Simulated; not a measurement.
# Mn3AlC: parallel and opposed starts, part 2 of 2

Does Mn3AlC prefer parallel or opposed moments?

Plane-wave spin-polarised DFT; first run at PBEsol; each input names its own settings.

So far, largest site moment (μB): step 2 (start 1: ferro +++) 1.79; step 3 (ferrimagnetic, start moments [3.5, 3.5, -3.5, 0.0, 0.0] μB …) 2.07.

In doubt: warnings of the run leave room for a lower electronic state (steps 4, 5), so energies may not be the lowest and differences between runs may mislead.

**4. Run 3 (antiferro q=(0,1/2,1/2) +−+−+−)**

Level of this step: PBEsol; plane-wave spin-polarised DFT, collinear, default PAW files, self-consistent single point.

Wavevectors q are in fractions of the reciprocal vectors of the first cell as typed.

This order needs a doubled cell of 10 atoms.

Input file input.yaml:

```yaml
crystal:
  lattice:
    - [3.96074753, 0.0, 0.0]
    - [0.0, 7.92149506, 0.0]
    - [0.0, 3.96074753, 3.96074753]
  atoms:
    - { symbol: Mn, position: [0.0, 0.0, 0.5], spin: 3.5 }
    - { symbol: Mn, position: [0.0, 0.5, 0.5], spin: -3.5 }
    - { symbol: Mn, position: [0.5, 0.25, 0.0], spin: 3.5 }
    - { symbol: Mn, position: [0.5, 0.75, 0.0], spin: -3.5 }
    - { symbol: Mn, position: [0.5, 0.75, 0.5], spin: 3.5 }
    - { symbol: Mn, position: [0.5, 0.25, 0.5], spin: -3.5 }
    - { symbol: Al, position: [0.0, 0.0, 0.0] }
    - { symbol: Al, position: [0.0, 0.5, 0.0] }
    - { symbol: C, position: [0.5, 0.0, 0.5] }
    - { symbol: C, position: [0.5, 0.5, 0.5] }
magnetization:
  spin_polarized: true
kpoints:
  mp_grid: { grid: [8, 4, 8] }
hamiltonian:
  xc: pbesol
scf:
  occupations: { method: fermi_dirac, width: 0.15 }
checkpoint:
  write: ground.run
  compress: false
  write_wavefunctions: false
  write_every: 100000
```

The run is started by

```console
> dft run input.yaml --threads 4 --pin off --max-ram 8192MiB --backend cpu --events-out ev --progress --plain --runs-dir out
```

Numbers of over 12 decimals in the logs are rounded to 6 here.

The program printed:

```text
[...]
Crystal: 10 atoms, lattice volume = 124.269 Å³
Basis set: ecut = 420 eV, 2441 PW (Γ)
Bands: 76, of which v1, the nominal top of the filled ones, is band 52 counted from 1 (51 counted from 0)
Symmetry: 4 space group operations
[...]
k-points: 65 of 256 (time reversal used)
[...]
Starting moments: Σ|m| = 21 μB on 6 of 10 sites
[...]
Per-site moments (μB) at R_I (Å): [(2.123293, 0.816904), (-2.123293, 0.816904), (1.676558, 0.816904), (-1.676558, 0.816904), (1.676558, 0.816904), (-1.676558, 0.816904), (0.00350181, 1.155277), (-0.00350181, 1.155277), (-0.038083, 0.816904), (0.038083, 0.816904)]
Free energy (F): -24756.091272 eV
[...]
Internal energy: -24755.366754 eV  (E = F + TS)
E sigma→0 (E₀):  -24755.729013 eV
Entropy (-TS):   -0.724518 eV (-72.452 meV/atom)
Fermi energy:    13.400576 eV
[...]
[key lines of the parts left out:]
SCF converged after 13 iterations
Magnetization: 0.0000 μB (52.0000 up, 52.0000 down)
```

It took 38 s on 4 threads of Arm Neoverse V1, shared host; peak memory 1 GiB; 2.4 min of CPU time.

Site moment by atom:

```tsv
atom	site moment (μB)
Mn1	2.12
Mn2	-2.12
Mn3	1.68
Mn4	-1.68
Mn5	1.68
Mn6	-1.68
Al7	0.00
Al8	0.00
C9	-0.04
C10	0.04
```

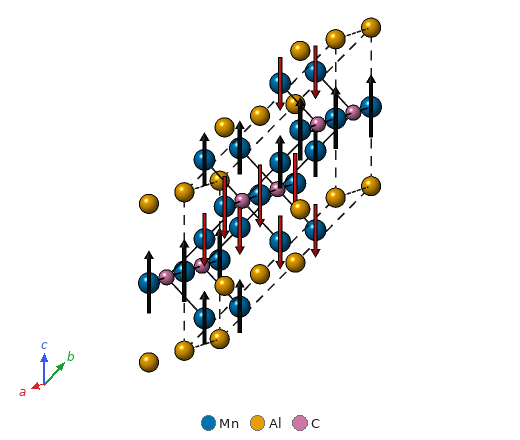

Site moment as arrows, the longest 2.12 μB. Up and down stand for the sign. Arrows give size and sign along the axis of quantisation, drawn up and down the page. The two directions have two colours. 2×1×1 cells are drawn. Some periodic images of atoms are drawn too.

The run ends antiferromagnetic, with moments up to 2.12 μB, 8.10 meV an atom above the first run in free energy.

**5. Order 4, typed as antiferro q=(0,0,1/2) +−+−−+**

A self-consistent run from these starting moments shows which magnetic state they lead to.

This order needs a doubled cell of 10 atoms.

This run holds the same structure in another cell (b 7.921 → 3.961 Å, c 5.601 → 7.921 Å, α 45.0 → 90.0°).

input.yaml, the sections that differ from step 4:

```yaml
crystal:
  lattice:
    - [3.96074753, 0.0, 0.0]
    - [0.0, 3.96074753, 0.0]
    - [0.0, 0.0, 7.92149506]
  atoms:
    - { symbol: Mn, position: [0.0, 0.5, 0.25], spin: 3.5 }
    - { symbol: Mn, position: [0.0, 0.5, 0.75], spin: -3.5 }
    - { symbol: Mn, position: [0.5, 0.5, 0.0], spin: 3.5 }
    - { symbol: Mn, position: [0.5, 0.5, 0.5], spin: -3.5 }
    - { symbol: Mn, position: [0.5, 0.0, 0.25], spin: -3.5 }
    - { symbol: Mn, position: [0.5, 0.0, 0.75], spin: 3.5 }
    - { symbol: Al, position: [0.0, 0.0, 0.0] }
    - { symbol: Al, position: [0.0, 0.0, 0.5] }
    - { symbol: C, position: [0.5, 0.5, 0.25] }
    - { symbol: C, position: [0.5, 0.5, 0.75] }
kpoints:
  mp_grid: { grid: [8, 8, 4] }
# magnetization, hamiltonian, scf, checkpoint: as in step 4
```

The program printed:

```text
[...]
Crystal: 10 atoms, lattice volume = 124.269 Å³
Basis set: ecut = 420 eV, 2435 PW (Γ)
Bands: 76, of which v1, the nominal top of the filled ones, is band 52 counted from 1 (51 counted from 0)
Symmetry: 8 space group operations
[...]
k-points: 45 of 256 (time reversal used)
[...]
Starting moments: Σ|m| = 21 μB on 6 of 10 sites
[...]
Free energy (F): -24755.967451 eV
[...]
Internal energy: -24755.208137 eV  (E = F + TS)
E sigma→0 (E₀):  -24755.587794 eV
Entropy (-TS):   -0.759314 eV (-75.931 meV/atom)
Fermi energy:    13.399258 eV
[...]
[key lines of the parts left out:]
SCF converged after 15 iterations
Magnetization: 0.0000 μB (52.0000 up, 52.0000 down)
```

It took 29 s on 4 threads; peak memory 0.85 GiB.

The run ends antiferromagnetic, with moments up to 1.94 μB, 20.5 meV an atom above the first run in free energy.

**6. The states side by side**

Lowest of the starts tried; no proof of the ground state. Ranking, by row:

```tsv
typed order	final state	order kept	energy over the lowest (meV an atom)	energy (meV a magnetic atom)	largest moment (μB)	net moment (μB a cell)	atoms
ferro +++	ferromagnetic	yes	0	0	1.793	5.785	5
antiferro q=(0,1/2,1/2) +-+-+-	antiferromagnetic	yes	8.102	13.5	2.123	0	10
antiferro q=(0,0,1/2) +-+--+	antiferromagnetic	yes	20.48	34.14	1.942	0	10
ferri ++-	ferrimagnetic	yes	23.18	38.64	2.072	0.714	5
```

**7. Do the couplings give these energies?**

Couplings from a run on the lowest state (constrained moments), the nearest shells, then any above a tenth of the largest J:

```tsv
pair	distance (Å)	mean J (meV)	range within the shell (meV)
Mn–Mn	2.80	-5.33	0
Mn–Mn	3.96	-2.89	11
Mn–Mn	4.85	0.406	0
Mn–Mn	5.60	1.90	2.0
Mn–Mn	6.26	-0.182	0
Mn–Mn	6.86	-0.408	0
Mn–Mn	7.41	0.123	0
Mn–Mn	7.92	0.160	0.14
```

With E = −Σ J e·e over ordered pairs, summed pair by pair out to 8.40 Å, the orders cost (meV a magnetic atom):

```tsv
typed order	self-consistent	from the couplings
ferro +++	0.0	0.0
antiferro q=(0,1/2,1/2) +-+-+-	13.5	-24.8
antiferro q=(0,0,1/2) +-+--+	34.1	-37.5
ferri ++-	38.6	-42.9
```

**8. Results**

| Quantity | Value |
| --- | --- |
| lowest state found | ferromagnetic (typed ferro +++) |
| largest site moment in that state | 1.79 μB |
| net moment a cell in that state | 5.79 μB |
| next state | antiferromagnetic, 13.5 meV a magnetic atom higher |

What this shows: Of the runs that finished, the ferromagnetic state from the start «ferro +++» lies lowest, with moments up to 1.79 μB, 14 meV a magnetic atom below the next, an antiferromagnetic state. A coupling run on the lowest state with moments reads a negative rotation (-211 meV a cell at q = (-0.50, -0.50, -0.50) of its cell, a point of a coarse mesh), so another order, collinear or not, may lie lower; for orders in the ranking the self-consistent energies outweigh this reading. The couplings rank the orders otherwise than the self-consistent runs; why was not tested.

To bear in mind: Only free energies at a smearing of 0.15 eV are compared; with states at the Fermi level the differences shift at zero width. Only 4 distinct collinear end states were compared; further patterns, canted and longer-period orders are not in the ranking. The cell is a computed entry of a database, at its computed volume; whether it is the phase that this substance takes at low temperature was not checked, so the results belong to this structure alone.

[Logs and program files are shortened in this print: banners, set-up blocks, solver, clock and traceback lines can be left out without a mark of their own.]

[Logs are printed without paths, hosts, clocks, repeated set-up lines and the standing remarks that a program may print on its own settings, such as how far it seeks lower states.]

[Hosts, paths, dates, database ids (printed as entryN), source tags and the programs' standing remarks are cut or masked in the printed files.]

[Where a cell is said to come from a database of computed structures, the database is the Materials Project.]
